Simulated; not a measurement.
Single-point calculation, with input and output: TiO2

TiO2 (P4₂/mnm, 6 atoms in the cell), computed with DFT PBE+D3(BJ), scalar-relativistic, plane waves, PAW, spin-polarised.

The structure derives from an entry of the Crystallography Open Database. Figures and captions count atoms from 1; the log counts them from 0 in places.

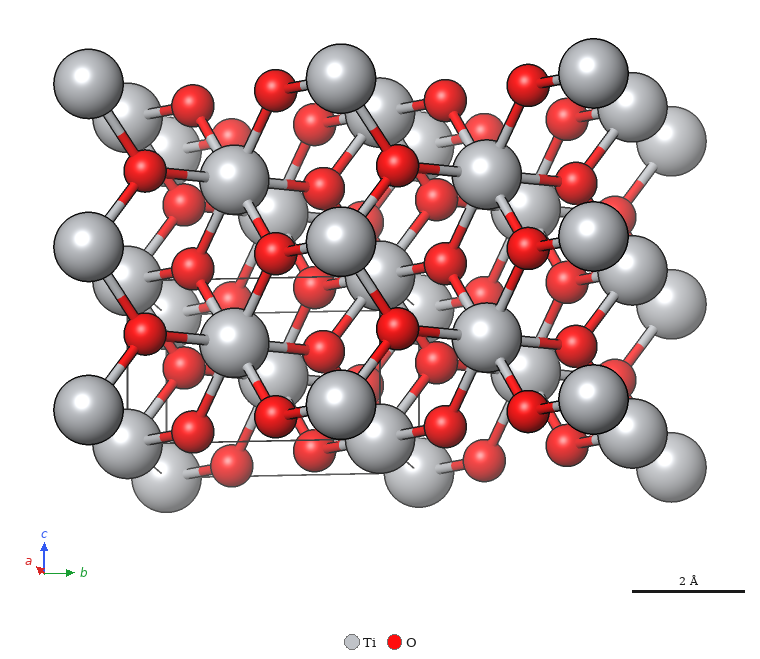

The structure (ball-and-stick view of the cell of the calculation, repeated 2 × 2 × 2, seen at an oblique angle). An atom can appear more than once, as a periodic image.

Key numbers

```tsv
quantity	value
outcome	converged
space group (tolerance 0.01 Å)	P4₂/mnm (136)
electrons treated	48
free energy	−7278.7687 eV
Fermi energy	10.076 eV
gap on the k-point mesh	1.93 eV
net moment of the cell	0.00 μB
integrated absolute moment	0.00 μB
pressure	1.45 GPa
largest force (length of the vector)	0.237 eV/Å
hardware	8 threads of Arm Neoverse V2, 24 GiB of memory available, shared host
wall time	1.5 s (CPU time 9.8 s)
peak memory	0.43 GiB
```

The program warns: some starting moments were not kept.

The input
```yaml
crystal:
  lattice:
    - [4.594, 0.0, 0.0]
    - [0.0, 4.594, 0.0]
    - [0.0, 0.0, 2.959]
  atoms:
    - { symbol: Ti, position: [0.0, 0.0, 0.0], spin: 1.0 }
    - { symbol: Ti, position: [0.5, 0.5, 0.5], spin: 1.0 }
    - { symbol: O, position: [0.306, 0.306, 0.0] }
    - { symbol: O, position: [0.194, 0.806, 0.5] }
    - { symbol: O, position: [0.694, 0.694, 0.0] }
    - { symbol: O, position: [0.806, 0.194, 0.5] }
basis:
  ecutwfc: 420
kpoints:
  mp_grid: { grid: [4, 4, 6] }
hamiltonian:
  xc: pbe
  dispersion: d3bj
scf:
  occupations: { method: gaussian, width: 0.1 }
  lower_state_search: "off"
output:
  forces: true
  stress: true
  eigenvalues: true
  populations: true
magnetization:
  spin_polarized: true
```

Launch command:
```bash
dft run input.yaml --threads 8 --pin off --max-ram 20480MiB --backend cpu --events-out ev --progress --plain --runs-dir out
```

What the program printed
```
Engine: dft, aarch64-unknown-linux-gnu
Pseudopotentials: kind: paw
Pseudopotential: Ti, paw, valence charge 12, recommended cutoff 420 eV (normal), Ti.paw
Pseudopotential: O, paw, valence charge 6, recommended cutoff 420 eV (normal), O.paw
Functional definition: PBE
  parameter kappa = 0.804
  parameter beta = 0.06672455060314922
  exchange = pbe_x(kappa = kappa, mu = beta*pi^2/3)
  correlation = pbe_c(beta = beta)
Crystal: 6 atoms, lattice volume = 62.449 Å³
Basis set: ecut = 420 eV, 1217 PW (Γ), exchange–correlation on 64×64×40 points (8 copies of the dense FFT grid, shifted against one another)
Bands: 31, of which v1, the nominal top of the filled ones, is band 24 counted from 1 (23 counted from 0)
Symmetry: 16 space group operations
Space group: P42/mnm (ITA 136), of the structure as read, at distance tolerance 4.0e-5 Å
Magnetic group: BNS 136.495 (UNI 1155), of the structure as read, at distance tolerance 4.0e-5 Å
k-points: 24 of 96
Non-local potential: Ti, projectors of the file, l = 0: 3, l = 1: 2, l = 2: 3, l = 3: 1
Non-local potential: O, projectors of the file, l = 0: 2, l = 1: 2, l = 2: 1
PAW form: soft (Blöchl's): semilocal exchange-correlation on the pseudo side does not see the compensation charge
PAW one-centre angular grid: Ti, 590 points (default); XC on 64 Gauss nodes
PAW one-centre angular grid: O, 110 points (default); XC on 64 Gauss nodes
Initial density: superposition of atomic densities (chi_scale 0.1, normalization cell, long waves kept (reshape's long-wave potential 0.00 eV rms))
Starting moments: Σ|m| = 2 μB on 2 of 6 sites
Initial wavefunctions: pseudopotential atomic-orbital guess
Functional: x = pbe(κ = 0.804, μ = 0.2195149727645171), c = pbe(β = 0.06672455060314922)
SCF iter   1: F=—  HF=-7278.703757 eV  |F-HF|=—  |Δ(HF+E_count)|=         —  Δρ=5.65e-2 (↑5.65e-2 ↓5.58e-2)  dr2=2.62e0  dr2_m=1.18e0  M=0.000 μB ∫|m|=0.447 μB  β_m=0.30  ethr=3.10e-3  ⟨swp⟩=5.1  Hψ=5887  notcnv=0
preconditioner: auto → Resta (q_TF=auto, 2.611 Å⁻¹)  ε∞=8.0  [insulator: Δε(μ)=1.788 eV  Ē_g=10.023 eV  σ=0.100 eV  W_gap=1.00  n_scr=18 (ndim 8)  ℏωp=26.6 eV  f_vac=0.000  D(μ)=0.00/eV (n_scr^D=0)  ε∞_Penn≈8.0]
spin=Collinear: Resta preconditioning applied to the charge; magnetization (m = ρ↑ − ρ↓) channel mixes plain (no charge-response kernel on spin).
SCF iter   2: F=—  HF=-7278.611013 eV  |F-HF|=—  |Δ(HF+E_count)|=   9.27e-2  Δρ=4.22e-2 (↑3.39e-2 ↓4.22e-2)  dr2=8.98e-1  dr2_m=6.01e-1  M=0.000 μB ∫|m|=0.404 μB  β_m=0.30  ethr=3.10e-3  ⟨swp⟩=2.4  Hψ=2402  notcnv=0  defer=60
SCF iter   3: F=—  HF=-7278.650546 eV  |F-HF|=—  |Δ(HF+E_count)|=   3.95e-2  Δρ=2.92e-2 (↑2.46e-2 ↓2.92e-2)  dr2=3.44e-1  dr2_m=3.25e-1  M=0.000 μB ∫|m|=0.318 μB  β_m=0.30  ethr=1.87e-3  ⟨swp⟩=1.6  Hψ=1566  notcnv=0  defer=60
SCF iter   4: F=—  HF=-7278.697074 eV  |F-HF|=—  |Δ(HF+E_count)|=   4.65e-2  Δρ=1.96e-2 (↑1.96e-2 ↓1.63e-2)  dr2=2.48e-2  dr2_m=1.76e-1  M=0.000 μB ∫|m|=0.249 μB  β_m=0.30  ethr=7.17e-4  ⟨swp⟩=2.0  Hψ=2472  notcnv=0  defer=60
SCF iter   5: F=—  HF=-7278.730664 eV  |F-HF|=—  |Δ(HF+E_count)|=   3.36e-2  Δρ=1.33e-2 (↑1.33e-2 ↓1.28e-2)  dr2=4.18e-3  dr2_m=9.56e-2  M=0.000 μB ∫|m|=0.201 μB  β_m=0.30  ethr=5.17e-5  ⟨swp⟩=2.1  Hψ=2691  notcnv=0  defer=60
SCF iter   6: F=—  HF=-7278.748512 eV  |F-HF|=—  |Δ(HF+E_count)|=   1.78e-2  Δρ=9.76e-3 (↑9.52e-3 ↓9.76e-3)  dr2=1.61e-3  dr2_m=5.25e-2  M=0.000 μB ∫|m|=0.162 μB  β_m=0.30  ethr=8.72e-6  ⟨swp⟩=2.4  Hψ=2426  notcnv=0  defer=60
SCF iter   7: F=—  HF=-7278.758021 eV  |F-HF|=—  |Δ(HF+E_count)|=   9.51e-3  Δρ=7.21e-3 (↑7.21e-3 ↓7.10e-3)  dr2=6.96e-5  dr2_m=2.92e-2  M=0.000 μB ∫|m|=0.130 μB  β_m=0.30  ethr=3.36e-6  ⟨swp⟩=2.0  Hψ=2338  notcnv=0  defer=60
SCF iter   8: F=—  HF=-7278.762491 eV  |F-HF|=—  |Δ(HF+E_count)|=   4.47e-3  Δρ=5.38e-3 (↑5.38e-3 ↓5.35e-3)  dr2=4.05e-5  dr2_m=1.65e-2  M=0.000 μB ∫|m|=0.105 μB  β_m=0.30  ethr=1.45e-7  ⟨swp⟩=2.0  Hψ=2624  notcnv=0  defer=60
Mixer restart at iter 8: flushing history
spin-set hold released at iteration 8 (site moments contracting): the magnetisation degrees of freedom join the quasi-Newton model from the next iteration; the mixer history was flushed
SCF iter   9: F=—  HF=-7278.765038 eV  |F-HF|=—  |Δ(HF+E_count)|=   2.55e-3  Δρ=4.06e-3 (↑4.06e-3 ↓4.04e-3)  dr2=2.42e-5  dr2_m=9.38e-3  M=0.000 μB ∫|m|=0.085 μB  β_m=0.65  ethr=8.45e-8  ⟨swp⟩=2.1  Hψ=2549  notcnv=0  defer=60
SCF iter  10: F=—  HF=-7278.768646 eV  |F-HF|=—  |Δ(HF+E_count)|=   3.61e-3  Δρ=4.75e-4 (↑4.75e-4 ↓4.63e-4)  dr2=1.16e-6  dr2_m=1.26e-4  M=0.000 μB ∫|m|=0.014 μB  β_m=0.82  ethr=5.04e-8  ⟨swp⟩=3.0  Hψ=3314  notcnv=0  defer=60
SCF iter  11: F=—  HF=-7278.768714 eV  |F-HF|=—  |Δ(HF+E_count)|=   6.86e-5  Δρ=1.28e-4 (↑1.00e-4 ↓1.28e-4)  dr2=8.26e-7  dr2_m=7.34e-6  M=0.000 μB ∫|m|=0.004 μB  β_m=0.91  ethr=2.42e-9  ⟨swp⟩=3.0  Hψ=3400  notcnv=0  defer=56
SCF iter  12: F=—  HF=-7278.768656 eV  |F-HF|=—  |Δ(HF+E_count)|=   5.78e-5  Δρ=4.68e-5 (↑4.68e-5 ↓3.98e-5)  dr2=4.33e-6  dr2_m=1.87e-8  M=0.000 μB ∫|m|=0.000 μB  β_m=0.65  ethr=1.72e-9  ⟨swp⟩=2.6  Hψ=2938  notcnv=0  defer=56
iter 13 did not close the SCF: its close was put off for a magnetic moment that had not settled (scf_convergence_deferred on its scf_iter line)
SCF iter  13: F=-7278.768656 eV  HF=-7278.768656 eV  |F-HF|=2.43e-8  |Δ(HF+E_count)|=   7.95e-7  Δρ=6.50e-6 (↑5.60e-6 ↓6.50e-6)  dr2=2.24e-8  dr2_m=1.69e-8  M=0.000 μB ∫|m|=0.000 μB  β_m=0.83  ethr=2.08e-10  ⟨swp⟩=7.9  Hψ=6606  notcnv=0
SCF iter  14: F=-7278.768656 eV  HF=-7278.768656 eV  |F-HF|=9.04e-10  |Δ(HF+E_count)|=   3.60e-8  Δρ=8.48e-7 (↑8.48e-7 ↓6.97e-7)  dr2=1.71e-9  dr2_m=4.25e-11  M=0.000 μB ∫|m|=0.000 μB  ethr=4.67e-11  ⟨swp⟩=1.8  Hψ=4131  notcnv=0
WARN: the starting moments were not kept: the SCF closed with an absolute magnetisation of 7.1e-6 μB, where they sum to 2 μB in size (2 sites). That is at most 0.1 of that sum. Measured as dr2_m measures the in/out step, that magnetisation stands 7.5e-12 eV from none, at or under the dr2_threshold of 1.0e-7 eV: it is no larger than a step whose dr2_m would equal this threshold. The system may hold no moment; this SCF shows only that its start led to no more than that. To try another start: raise the starting moments (crystal.atoms[].spin, magnetization.per_species, magnetization.initial_magnetization, or on a non-collinear deck that types none of these the spinor_matrix: blocks that start its atoms; where the total moment is fixed, keep their sum and leave initial_magnetization as it is; typed ones take the place of any that the run laid by itself, positive ones on a crystal's lanthanoids without a Hubbard term where scf.initial_density.shell_occupations: [] is typed) or, if the notice of its spin-set hold's release reads "site moments contracting" or "site moments show no strong build", lengthen the hold (scf.mixing.spin_hold: { on: { confirm: 4 } }). Each may lead to a state that holds a moment. A second SCF, from the converged charge density, with the starting moments and any scf.initial_density.shell_occupations laid on it anew, would have followed, and was not run: the deck does not ask for one (magnetization.retry_lost_moments is false, the default). To let it run, set magnetization.retry_lost_moments: true and run the deck again, where that key's refused combinations let it; where memory then withholds it, that run's warning says so.
SCF 1 converged in 14 iterations: F = -7278.768656 eV  dr2 = 1.71e-9
  greatest PAW one-centre occupation: 0.999 electrons in one spin orbital (limit 2), on the Ti atom at site 1 (counted from 0), in its partial waves of l = 0
```

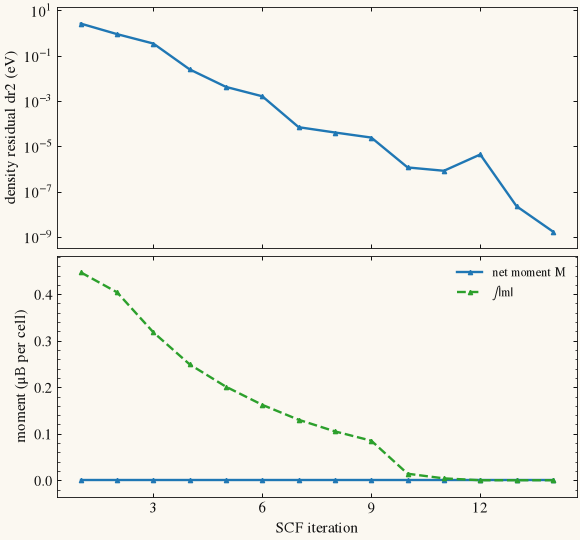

Convergence of the self-consistent field: density residual dr2 and magnetic moment against the SCF iteration. The residual comes down, with one marked jump up, by a factor of about 5, at step 12. The net moment stays at 0.0 μB per cell, and ∫|m| falls to zero.

```
SCF converged after 14 iterations
Magnetization: 0.0000 μB (24.0000 up, 24.0000 down)
Absolute magnetization: 0.0000 μB (∫|ρ↑−ρ↓|, with the PAW one-centre terms)
Spin contamination: 0.0000 ħ² per cell (⟨S²⟩ above its minimum at these occupations)
Per-site moments (μB) at R_I (Å): [(-1.0792253880258461e-6, 0.8017288987919218), (-1.07922538803724e-6, 0.8017288987919218), (7.2017219557545e-7, 0.8017288987919219), (7.201721955959836e-7, 0.8017288987919218), (7.201721955198269e-7, 0.8017288987919218), (7.201721955655073e-7, 0.8017288987919218)]
Free energy (F): -7278.768656 eV
Harris-Foulkes:  -7278.768656 eV  (|F-HF|=9.04e-10)
Internal energy: -7278.768656 eV  (E = F + TS)
E sigma→0 (E₀):  -7278.768656 eV
Fermi energy:    10.075686 eV
--- Per-component energies (eV) ---
  E_band       = -391.046342
  E_kinetic    = 1247.549831
  E_local      = -3090.286652  (includes V_loc(G=0)·N_el)
  E_nonlocal   = 196.455400
  E_hartree    = 1177.621863
  E_xc         = -492.942992
  E_vxc        = -624.328760  (∫ρ·V_xc dr)
  E_paw        = -2722.004589  (= ΣΔE_a)
  E_vpaw       = -475.689198  (= ΣTr[D̂ρ^β])
  E_aug_tail   = 0.010055  (compensation charges beyond the density's cutoff)
  E_ewald      = -3593.679957
  E_disp       = -1.491614  (pairwise vdW)
  E_smearing   = -0.000000  (= −TS)
  E_closure    = 0.000000  (closes the sum)
  Σ components = -7278.768656   (vs F -7278.768656, Δ=0.00e0)
--- Forces (eV/Å), atoms counted from 1 ---
  atom   1  Ti    -0.00000000    -0.00000000     0.00000000
  atom   2  Ti     0.00000000     0.00000000     0.00000000
  atom   3  O     -0.16743238    -0.16743238     0.00000000
  atom   4  O      0.16743238    -0.16743238     0.00000000
  atom   5  O      0.16743238     0.16743238     0.00000000
  atom   6  O     -0.16743238     0.16743238     0.00000000
  max |Σ_I F_I| component: 5.55e-17 eV/Å
--- Stress (GPa, compression-positive) ---
        1.721963       0.000000       0.000000
        0.000000       1.721963       0.000000
        0.000000       0.000000       0.916761
  P = ⅓ Tr σ = 1.4536 GPa (14.536 kbar)
--- Band table (eV; the first three rows and the last of 48) ---
  k-point 0 ↑: bands = ["-47.7190", "-47.7019", "-24.0412", "-24.0412", "-23.8725", "-23.8725", "-23.8334", "-23.7986", "-9.0814", "-7.9191", "-7.1549", "-7.1549", "3.3641", "3.7741", "4.2337", "5.2712", "5.2712", "6.5873", "6.5873", "7.1565", "8.4269", "8.6931", "8.6931", "9.1089", "11.0430", "11.3776", "11.5781", "11.6509", "11.6509", "13.5157", "13.7187"]
  k-point 1 ↑: bands = ["-47.7077", "-47.6928", "-24.0109", "-24.0109", "-23.9482", "-23.9196", "-23.8678", "-23.8678", "-8.7970", "-7.7598", "-7.2905", "-7.2905", "3.7562", "4.0698", "4.5513", "5.0627", "5.0627", "6.4110", "7.0492", "7.0492", "7.4380", "8.1746", "8.1746", "8.9598", "11.4172", "11.5827", "11.6052", "11.9889", "11.9889", "13.4931", "13.8984"]
  k-point 2 ↑: bands = ["-47.6841", "-47.6755", "-24.1701", "-24.1552", "-23.9435", "-23.9435", "-23.8643", "-23.8643", "-8.1475", "-7.5589", "-7.5589", "-7.5079", "4.5708", "4.6286", "5.1141", "5.1141", "5.3574", "5.4569", "6.0413", "7.1165", "7.1165", "7.5583", "7.5583", "8.1610", "11.4838", "11.8788", "12.2957", "12.5789", "12.5789", "12.8815", "14.4418"]
  k-point 23 ↓: bands = ["-47.6694", "-47.6694", "-24.2729", "-24.2729", "-23.8936", "-23.8936", "-23.8823", "-23.8823", "-7.7833", "-7.7833", "-7.4828", "-7.4828", "4.4213", "4.4213", "4.5829", "4.5829", "5.6062", "5.6062", "6.4330", "6.4330", "7.8640", "7.8640", "8.4440", "8.4440", "11.7248", "11.7248", "12.3480", "12.3480", "12.3939", "12.3939", "15.0311"]
--- Löwdin populations: 6 sites ---
  site symbol       q [e]    m [muB]
     0     Ti     10.6317    -0.0000
     1     Ti     10.6317    -0.0000
     2      O      6.6448     0.0000
     3      O      6.6448     0.0000
     4      O      6.6448     0.0000
     5      O      6.6448     0.0000
  spilling = 0.003277 (of n_electrons = 48.000000)
```

File populations.tsv
```
# site	symbol	l	j	q_up	q_dn
# orbitals = lowdin
# n_electrons = 48.000000
# spilling = 0.003277
0	Ti	0_3S	-	0.963750	0.963750
0	Ti	0_4S	-	0.222056	0.222056
0	Ti	1_3P	-	2.994055	2.994055
0	Ti	2_3D	-	1.135979	1.135980
1	Ti	0_3S	-	0.963750	0.963750
1	Ti	0_4S	-	0.222056	0.222056
1	Ti	1_3P	-	2.994055	2.994055
1	Ti	2_3D	-	1.135979	1.135980
2	O	0_2S	-	0.878063	0.878063
2	O	1_2P	-	2.444357	2.444356
3	O	0_2S	-	0.878063	0.878063
3	O	1_2P	-	2.444357	2.444356
4	O	0_2S	-	0.878063	0.878063
4	O	1_2P	-	2.444357	2.444356
5	O	0_2S	-	0.878063	0.878063
5	O	1_2P	-	2.444357	2.444356
```

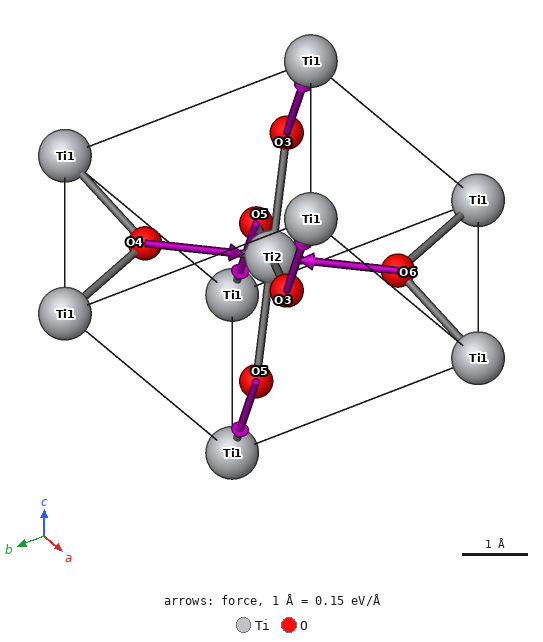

Forces on the atoms as pink arrows (ball-and-stick view of the cell of the calculation, seen at an oblique angle; atoms are numbered from 1 in the order of the input). The largest act on all 4 O atoms (0.24 eV/Å). The geometry is not a stationary point of this energy.
